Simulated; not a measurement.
**Run report: HCl, geometry relaxation**

System: HCl.
Method: RKS PBE0-D4/def2-TZVP.

Figures and captions count atoms from 1; the log counts them from 0 in places.

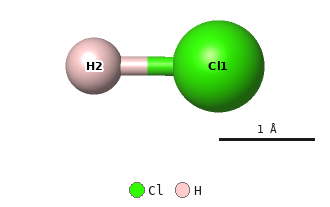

Fig. 1: The structure as given in the input (ball-and-stick view, seen on its broad side; atoms are numbered from 1 in the order of the input). Bond lengths as drawn: Cl–H 1.31 Å.

The input
```yaml
crystal:
  periodic: [false, false, false]
  atoms:
    - {symbol: Cl, position_ang: [-0.423122, -2.634590, -1.119745]}
    - {symbol: H, position_ang: [-0.011466, -1.466496, -0.691815]}
basis:
  gaussian: {orbitals: def2-TZVP}
hamiltonian: {xc: pbe0, dispersion: d4}
relax: {f_tol: 0.005, max_steps: 200}
```

Launched with:
```bash
dft run in.yaml --threads 4 --pin off --events-out ev --progress --plain --max-ram 9574MiB
```

The program's output
```
Functional definition: PBE0
  name "PBE0"
  cite "Adamo & Barone, J. Chem. Phys. 110, 6158 (1999) doi:10.1063/1.478522"
  cite "Perdew, Burke & Ernzerhof, Phys. Rev. Lett. 77, 3865 (1996) doi:10.1103/PhysRevLett.77.3865"
  parent pbe
  parameter a = 0.25
  parameter kappa = 0.804
  parameter beta = 0.06672455060314922
  exchange = (1 - a)*pbe_x(kappa = kappa, mu = beta*pi^2/3) + a*exact_x
  correlation = pbe_c(beta = beta)
312 factors; their error is unknown
mean field evaluation 1: about -12535.0400 eV, gradient 9.4e0 eV
mean field evaluation 2: about -12535.1135 eV, gradient 8.9e0 eV
mean field evaluation 4: about -12535.2626 eV, gradient 2.4e-1 eV
mean field evaluation 8: about -12535.3013 eV, gradient 6.3e-4 eV
mean field -12535.30127288 eV, -460.6638250461 hartree, gradient 4.3e-5 eV, S^2 0.000000; 0 other end points of the search recorded, 0 dependent functions left out
the calculation of the forces begins
reference -12535.30128840 eV, -460.6638256162 hartree; 9, 9 occupied and 34, 34 virtual orbitals, 312 factors
relax step   1: F+E_penalty+E_count = -12535.30587501 eV  Δ(F+E_penalty+E_count) = +0.000e0 eV  max|allowed force component| = 8.344e-1 eV/Å  Δτ_max = 0.0000 Å  (20 SCF iters, accepted)
these checks for a lower state are left out or cut short: starts, cluster_reference, orbital_swaps, neighbouring_geometries, increment
312 factors; their error is unknown
mean field evaluation 16: about -12535.3141 eV, gradient 8.9e-6 eV
mean field -12535.31407137 eV, -460.6642953819 hartree, gradient 9.3e-6 eV, S^2 0.000000; 0 other end points of the search recorded, 0 dependent functions left out
the calculation of the forces begins
reference -12535.31408678 eV, -460.6642959481 hartree; 9, 9 occupied and 34, 34 virtual orbitals, 312 factors
relax step   2: F+E_penalty+E_count = -12535.31865889 eV  Δ(F+E_penalty+E_count) = -1.278e-2 eV  max|allowed force component| = 3.421e-1 eV/Å  Δτ_max = 0.0096 Å  (25 SCF iters, accepted)
these checks for a lower state are left out or cut short: starts, cluster_reference, orbital_swaps, neighbouring_geometries, increment
312 factors; their error is unknown
mean field -12535.31645239 eV, -460.6643828827 hartree, gradient 1.0e-5 eV, S^2 0.000000; 0 other end points of the search recorded, 0 dependent functions left out
the calculation of the forces begins
reference -12535.31646773 eV, -460.6643834465 hartree; 9, 9 occupied and 34, 34 virtual orbitals, 312 factors
relax step   3: F+E_penalty+E_count = -12535.32102980 eV  Δ(F+E_penalty+E_count) = -2.371e-3 eV  max|allowed force component| = 1.834e-2 eV/Å  Δτ_max = 0.0064 Å  (25 SCF iters, accepted)
these checks for a lower state are left out or cut short: starts, cluster_reference, orbital_swaps, neighbouring_geometries, increment
312 factors; their error is unknown
mean field evaluation 32: about -12535.3165 eV, gradient 4.4e-5 eV
mean field -12535.31645830 eV, -460.6643830997 hartree, gradient 4.4e-5 eV, S^2 0.000000; 0 other end points of the search recorded, 0 dependent functions left out
the calculation of the forces begins
reference -12535.31647364 eV, -460.6643836636 hartree; 9, 9 occupied and 34, 34 virtual orbitals, 312 factors
relax step   4: F+E_penalty+E_count = -12535.32103625 eV  Δ(F+E_penalty+E_count) = -6.458e-6 eV  max|allowed force component| = 1.779e-3 eV/Å  Δτ_max = 0.0003 Å  (17 SCF iters, accepted)
```

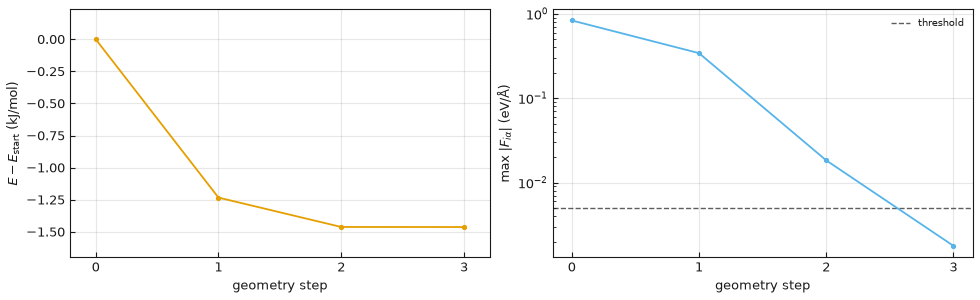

Fig. 2: Progress of the relaxation, step by step (the first geometry is step 0 here and step 1 in the log).

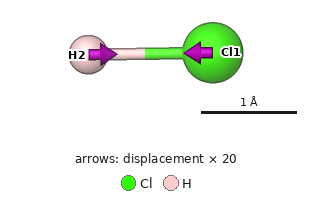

Fig. 3: The starting structure with the displacements as pink arrows, magnified 20 times (ball-and-stick view, seen at a tilt). The two geometries are laid on each other by the best rigid fit. The largest moves after the best rigid fit, 0.016 Å, are those of Cl1 and H2. By element the largest moves are H 0.016 Å, Cl 0.016 Å. Distances before and after: Cl1–H2 1.310 → 1.279 Å. The energy falls by 1.46 kJ/mol in 3 geometry steps. Largest force component: 0.83 eV/Å at the start, 0.0018 eV/Å at the end. (Atoms are counted from 1 in the order of the input.)

```
312 factors; their error is unknown
mean field -12535.31645830 eV, -460.6643830997 hartree, gradient 4.4e-5 eV, S^2 0.000000; 1 other end points of the search recorded, 0 dependent functions left out
the calculation of the forces begins
reference -12535.31647364 eV, -460.6643836636 hartree; 9, 9 occupied and 34, 34 virtual orbitals, 312 factors
Total energy: -12535.32105160 eV, -460.6645519004 hartree
Atom 0 at    -0.418186    -2.620584    -1.114614 Å, force     0.000627     0.001779     0.000652 eV/Å
Atom 1 at    -0.016402    -1.480502    -0.696946 Å, force    -0.000627    -0.001779    -0.000652 eV/Å
Dipole moment:     0.082506     0.234115     0.085768 e Å
```

Trajectory as extended XYZ (Å, eV, eV/Å), 4 frames, from step=1 to step=4
```
2
Properties=species:S:1:pos:R:3:forces:R:3 step=1 energy=-12535.30588
Cl   -0.4231   -2.6346   -1.1197    0.2941   0.8344   0.3057
H    -0.0115   -1.4665   -0.6918   -0.2941  -0.8344  -0.3057
2
Properties=species:S:1:pos:R:3:forces:R:3 step=2 energy=-12535.31866
Cl   -0.4201   -2.6260   -1.1166    0.1205   0.3421   0.1253
H    -0.0145   -1.4751   -0.6950   -0.1205  -0.3421  -0.1253
2
Properties=species:S:1:pos:R:3:forces:R:3 step=3 energy=-12535.32103
Cl   -0.4181   -2.6203   -1.1145   -0.0065  -0.0183  -0.0067
H    -0.0165   -1.4808   -0.6971    0.0065   0.0183   0.0067
2
Properties=species:S:1:pos:R:3:forces:R:3 step=4 energy=-12535.32104
Cl   -0.4182   -2.6206   -1.1146    0.0006   0.0018   0.0007
H    -0.0164   -1.4805   -0.6969   -0.0006  -0.0018  -0.0007
```

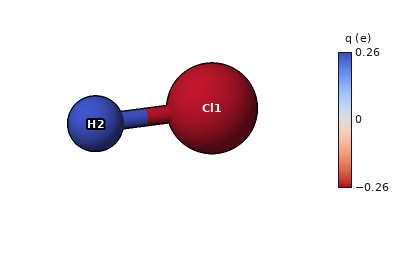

Fig. 4: Mulliken charges, as the colour of each atom (ball-and-stick view, seen at a tilt; atoms are numbered from 1 in the order of the input). By element: Cl −0.25 and H +0.25 e.

Key numbers

```tsv
quantity	value
outcome	converged
total energy	−12535.3211 eV
mean-field energy	−12535.3165 eV
dispersion energy	−0.0046 eV
SCF solution under orbital rotations	stable
largest force (length of the vector) at the end	0.002 eV/Å
dipole moment	1.26 D
hardware	4 threads of Intel Xeon @ 2.90GHz, 54 GiB of memory available, shared host
wall time	0.9 s (CPU time 2.2 s)
peak memory	0.44 GiB
```
